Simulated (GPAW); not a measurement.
## A GW run on CdTe (F-43m) in GPAW, with inputs changed

A base run on CdTe (F-43m), then changed inputs.

Method: LDA and many-body steps on it, plane waves, in GPAW 26.7.0.

The database entry behind the starting cell differs from later determinations by our own check (an axis about 1.1 % short against later determinations), so it need not match the best structure at ambient conditions.

## 1. Set-up

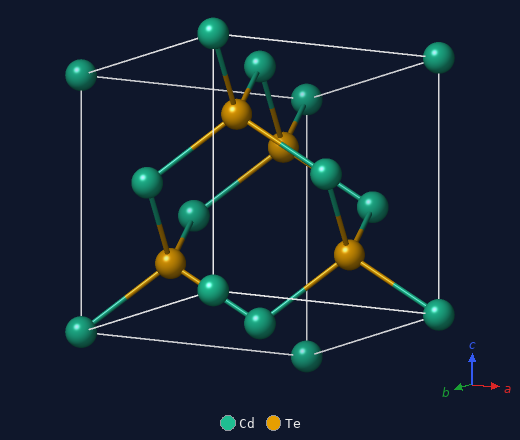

The cell as given, from a free direction (cadmium teal, tellurium orange). This picture shows the conventional cell, with its axes. Bonds to atoms that aren't drawn are left out. Some periodic images of atoms are drawn too.

Coordinates:

```xyz
2
Lattice="0.0000 3.2050 3.2050 3.2050 0.0000 3.2050 3.2050 3.2050 0.0000" Properties=species:S:1:pos:R:3 pbc="T T T"
Cd    0.0000    0.0000    0.0000
Te    1.6025    1.6025    1.6025
```

The cell and positions come from the Crystallography Open Database and are kept as given unless a step says otherwise. Spin-orbit coupling is left out unless a step names it.

## 2. Base

This step: GPAW 26.7.0; G0W0 on LDA, plane waves, PAW.

G0W0 replaces the xc potential by the self-energy, built once from these orbitals. Only a window of levels is corrected, while the sums run over the empty bands that the input names.

run.py reads:

```python
import json
import numpy as np
from gpaw.mpi import world
from gpaw.response.g0w0 import G0W0

gw = G0W0('full.gpw',
    filename='gw',
    kpts=[0],
    bands=(7, 11),
    ecut=150,
    nbands=274,
    integrate_gamma='WS',
    mpa={'npoles': 4, 'wrange': [0, 40], 'varpi': 20.0, 'eta0': 0.01, 'eta_rest': 1.0, 'alpha': 1})
gw.calculate()
res = {mode: {k: v for k, v in r.items() if k != 'sigma_eskwn'}
       for mode, r in gw.all_results.items()}

if world.rank == 0:
    with open('result.json', 'w') as f:
        json.dump(res, f, default=lambda x: x.tolist())
```

Run with:

```bash
$ mpirun -n 4 gpaw python run.py
```

Numbers of over 12 decimals in the logs are rounded to 6 here.

What it wrote:

```text
Using integrator: PointIntegrator
FrequencyGridDescriptor(from 0.000+0.010j to 40.000+20.000j eV, 8 points)
Nonperiodic BCs:  [False False False]
Using integrator: PointIntegrator
FrequencyGridDescriptor(from 0.000+0.010j to 40.000+20.000j eV, 8 points)
Nonperiodic BCs:  [False False False]
  ___  _ _ _
 |   || | | |
 | | || | | |
 |__ ||_____|
 |___|

BZ k-points: Symmetries present (total): 24

  [... matrices ...]
64 k-points: 4 x 4 x 4 Monkhorst-Pack grid + [1/8,1/8,1/8]
8 k-points in the irreducible part of the Brillouin zone
       k-points in crystal coordinates                weights
   0:     0.00000000    0.00000000    0.00000000          1/64
   1:     0.25000000    0.25000000    0.00000000          6/64
   2:     0.25000000    0.25000000    0.25000000          8/64
   3:     0.50000000    0.25000000   -0.25000000          6/64
   4:     0.50000000    0.25000000    0.25000000         12/64
   5:     0.50000000    0.50000000    0.00000000          3/64
   6:     0.50000000    0.50000000    0.25000000         24/64
   7:     0.50000000    0.50000000    0.50000000          4/64

Distributing spins, k-points and bands (1 x 1 x 4) over 4 processes
Number of blocks: 1

Quasi particle states:
k-points (IBZ indices): [0]
Band range: (7, 11)
  [... matrices ...]
Computational parameters:
Plane wave cut-off: 150 eV
Number of bands: 274
Coulomb cutoff: None
Broadening: 0.1 eV

fxc modes: GW
Kernel: RPA
Using multipole approximation:
  Number of poles: 4
  Energy range: Re(E[-1]) = 1.470 Hartree
  Imaginary range: Im(E[-1]) = 0.735 Hartree
  Imaginary shift: Im(E[1]) = 0.037 Hartree
  Imaginary Origin shift: Im(E[0])= 0.000 Hartree
Summing all q:

Calculating screened Coulomb potential
No Coulomb truncation
FrequencyGridDescriptor(from 0.000+0.010j to 40.000+20.000j eV, 8 points)
Removing empty qpoint cache files...

Calculating chi0 body with:
    Ground state adapter containing:
    Number of spins: 1
    Number of kpoints: 64
    Number of irreducible kpoints: 8
    Number of completely occupied states: 9
    Number of partially occupied states: 9
    Occupied states memory: 1.8984375 M / cpu

    Linear response parametrization:
    q_c: [0.0, 0.0, 0.0]
    Number of frequency points: 8
    Planewave cutoff: 150.0
    Number of bands: 274
    Number of planewaves: 283
    Broadening (eta): 1e-06
    comm.size: 4
    kncomm.size: 4
    blockcomm.size: 1

    Memory estimate of potentially large arrays:
        chi0_wGG: 9.776489 M / cpu
Integrating chi0 body.

Symmetries of q_c:
    Direct symmetries (Uq -> q): 24
    Indirect symmetries (TUq -> q): 24
In total 48 allowed symmetries.

  [... matrices ...]
8 groups of equivalent kpoints. 87.5% reduction.

Integral kind: response function
Integrating chi0 head and wings.

Symmetries of q_c:
    Direct symmetries (Uq -> q): 24
    Indirect symmetries (TUq -> q): 24
In total 48 allowed symmetries.

  [... matrices ...]
8 groups of equivalent kpoints. 87.5% reduction.

Integral kind: response function wings

Calculating chi0 body with:
    Ground state adapter containing:
    Number of spins: 1
    Number of kpoints: 64
    Number of irreducible kpoints: 8
    Number of completely occupied states: 9
    Number of partially occupied states: 9
    Occupied states memory: 1.8984375 M / cpu

    Linear response parametrization:
[... the further q-points ...]

Results:
f:      Occupation numbers
eps:     KS-eigenvalues [eV]
vxc:     KS vxc [eV]
exx:     Exact exchange [eV]
sigma:   Self-energies [eV]
dsigma:  Self-energy derivatives
Z:       Renormalization factors
qp:      QP-energies [eV]

k-point 0 (0): (0.000, 0.000, 0.000)                GW
band       f     eps     vxc     exx   sigma  dsigma       Z      qp
                                                                   GW
   7   1.000   3.777 -16.571 -18.178   1.259  -0.289   0.776   3.508
   8   1.000   3.777 -16.571 -18.178   1.259  -0.289   0.776   3.508
   9   0.000   4.385 -13.972  -9.625  -3.499  -0.258   0.795   5.059
  10   0.000   8.267 -11.406  -6.804  -4.119  -0.281   0.781   8.644
```

Wall time 8.7 min (4 MPI ranks of AMD EPYC 7571, shared host); peak memory 1.7 GiB; 34 min of CPU time.

This step gave:

* G0W0 gap on the points computed: 1.551 eV
* least direct G0W0 gap on the computed points: 1.551 eV
* Z at the valence top: 0.7758
* Z at the conduction bottom: 0.7951
* starting gap on the mesh: 0.6080 eV
* k of the valence top: 0, 0, 0
* k of the conduction bottom: 0, 0, 0

The gap on the mesh goes from 0.61 eV to 1.55 eV, a correction of +0.94 eV.

## 3. Number of poles

run.py: that of step 2 with these lines changed.

```diff
@@ -12,3 +12,3 @@
     integrate_gamma='WS',
-    mpa={'npoles': 4, 'wrange': [0, 40], 'varpi': 20.0, 'eta0': 0.01, 'eta_rest': 1.0, 'alpha': 1})
+    mpa={'npoles': 8, 'wrange': [0, 30], 'varpi': 20.0, 'eta0': 0.01, 'eta_rest': 1.0, 'alpha': 1})
 gw.calculate()
```

Run with:

```bash
$ mpirun -n 4 gpaw python run.py
```

What it wrote:

```text
Using integrator: PointIntegrator
FrequencyGridDescriptor(from 0.000+0.010j to 30.000+20.000j eV, 16 points)
Nonperiodic BCs:  [False False False]
Using integrator: PointIntegrator
FrequencyGridDescriptor(from 0.000+0.010j to 30.000+20.000j eV, 16 points)
Nonperiodic BCs:  [False False False]
  ___  _ _ _
 |   || | | |
 | | || | | |
 |__ ||_____|
 |___|

BZ k-points: Symmetries present (total): 24

  [... matrices ...]
64 k-points: 4 x 4 x 4 Monkhorst-Pack grid + [1/8,1/8,1/8]
8 k-points in the irreducible part of the Brillouin zone
       k-points in crystal coordinates                weights
   0:     0.00000000    0.00000000    0.00000000          1/64
   1:     0.25000000    0.25000000    0.00000000          6/64
   2:     0.25000000    0.25000000    0.25000000          8/64
[...]
6:     0.50000000    0.50000000    0.25000000         24/64
   7:     0.50000000    0.50000000    0.50000000          4/64

Distributing spins, k-points and bands (1 x 1 x 4) over 4 processes
Number of blocks: 1

Quasi particle states:
k-points (IBZ indices): [0]
Band range: (7, 11)
  [... matrices ...]
Computational parameters:
Plane wave cut-off: 150 eV
Number of bands: 274
Coulomb cutoff: None
Broadening: 0.1 eV

fxc modes: GW
Kernel: RPA
Using multipole approximation:
  Number of poles: 8
  Energy range: Re(E[-1]) = 1.102 Hartree
  Imaginary range: Im(E[-1]) = 0.735 Hartree
  Imaginary shift: Im(E[1]) = 0.037 Hartree
  Imaginary Origin shift: Im(E[0])= 0.000 Hartree
Summing all q:

Calculating screened Coulomb potential
No Coulomb truncation
FrequencyGridDescriptor(from 0.000+0.010j to 30.000+20.000j eV, 16 points)
Removing empty qpoint cache files...

Calculating chi0 body with:
    Ground state adapter containing:
    Number of spins: 1
    Number of kpoints: 64
    Number of irreducible kpoints: 8
    Number of completely occupied states: 9
    Number of partially occupied states: 9
    Occupied states memory: 1.8984375 M / cpu

    Linear response parametrization:
    q_c: [0.0, 0.0, 0.0]
    Number of frequency points: 16
    Planewave cutoff: 150.0
    Number of bands: 274
    Number of planewaves: 283
    Broadening (eta): 1e-06
    comm.size: 4
    kncomm.size: 4
    blockcomm.size: 1

    Memory estimate of potentially large arrays:
        chi0_wGG: 19.552978515625 M / cpu
Integrating chi0 body.

Symmetries of q_c:
    Direct symmetries (Uq -> q): 24
    Indirect symmetries (TUq -> q): 24
In total 48 allowed symmetries.

  [... matrices ...]
8 groups of equivalent kpoints. 87.5% reduction.

Integral kind: response function
Integrating chi0 head and wings.

Symmetries of q_c:
    Direct symmetries (Uq -> q): 24
    Indirect symmetries (TUq -> q): 24
In total 48 allowed symmetries.

  [... matrices ...]
8 groups of equivalent kpoints. 87.5% reduction.

Integral kind: response function wings

Calculating chi0 body with:
    Ground state adapter containing:
    Number of spins: 1
    Number of kpoints: 64
    Number of irreducible kpoints: 8
    Number of completely occupied states: 9
    Number of partially occupied states: 9
    Occupied states memory: 1.8984375 M / cpu

    Linear response parametrization:
[... the further q-points ...]

Results:
f:      Occupation numbers
eps:     KS-eigenvalues [eV]
vxc:     KS vxc [eV]
exx:     Exact exchange [eV]
sigma:   Self-energies [eV]
dsigma:  Self-energy derivatives
Z:       Renormalization factors
qp:      QP-energies [eV]

k-point 0 (0): (0.000, 0.000, 0.000)                GW
band       f     eps     vxc     exx   sigma  dsigma       Z      qp
                                                                   GW
   7   1.000   3.777 -16.571 -18.178   1.293  -0.334   0.749   3.543
   8   1.000   3.777 -16.571 -18.178   1.293  -0.334   0.749   3.543
   9   0.000   4.385 -13.972  -9.625  -3.474  -0.296   0.771   5.058
  10   0.000   8.267 -11.406  -6.804  -4.095  -0.329   0.752   8.649
```

Run time: 13 min. Hardware: 4 MPI ranks; peak memory 3.2 GiB; 50 min of CPU time.

This step gave:

```yaml
g0w0_gap_on_the_points_computed: 1.515 eV
least_direct_g0w0_gap_on_the_computed_points: 1.515 eV
z_at_the_valence_top: 0.7495
z_at_the_conduction_bottom: 0.7713
starting_gap_on_the_mesh: 0.6080 eV
k_of_the_valence_top: 0, 0, 0
k_of_the_conduction_bottom: 0, 0, 0
```

Against G0W0 in GPAW (4×4×4 mesh, 274 bands, screening to 150 eV, multipole), the gap moves by −0.036 eV.

## 4. The runs together

Times are wall times on 4 MPI ranks of AMD EPYC 7571, shared host. The host was busy with other work, so they are no guide to cost.

```
            run   mesh  bands  screening cutoff (eV)  DFT gap (eV)  gap on the mesh (eV)  direct (eV)     time
           base  4×4×4    274                    150         0.608                 1.551        1.551  8.7 min
number of poles  4×4×4    274                    150         0.608                 1.515        1.515   13 min
```

## 5. Summary of results

```yaml
base: 1.551 eV
number_of_poles: 1.515 eV
known_limits: not at the basis limit; no spin-orbit coupling; coarse k mesh
```

What this shows: Number of poles: −0.036 eV against base. Bands and cutoff are finite, so the gap is not at the basis limit. The miss can reach some tenths of an eV and take either sign; the mesh is an error of its own. These stock PAW sets were not made for GW; the filled d or f shell of Te lies in the frozen core, which bears on start and correction. In the G0W0 runs levels were corrected at 1 k point alone, so a gap called «on the mesh» is the least over those, and an edge elsewhere would be missed. The 4×4×4 mesh is coarse for this cell, which bears on the long-range parts of exchange and screening. The many-body steps are scalar-relativistic: spin-orbit coupling is not in them.

[Paths, hosts, dates, memory and timing lines, banners, echoed tables and standing remarks are left out of the program output.]

[Logs are printed without paths, hosts, clocks, repeated set-up lines and the standing remarks that a program may print on its own settings, such as how far it seeks lower states.]

[Runs of the session that timed out or met a known fault of the program may be left out.]

[Hosts, paths, dates, database ids (printed as entryN), source tags and the programs' standing remarks are cut or masked in the printed files.]
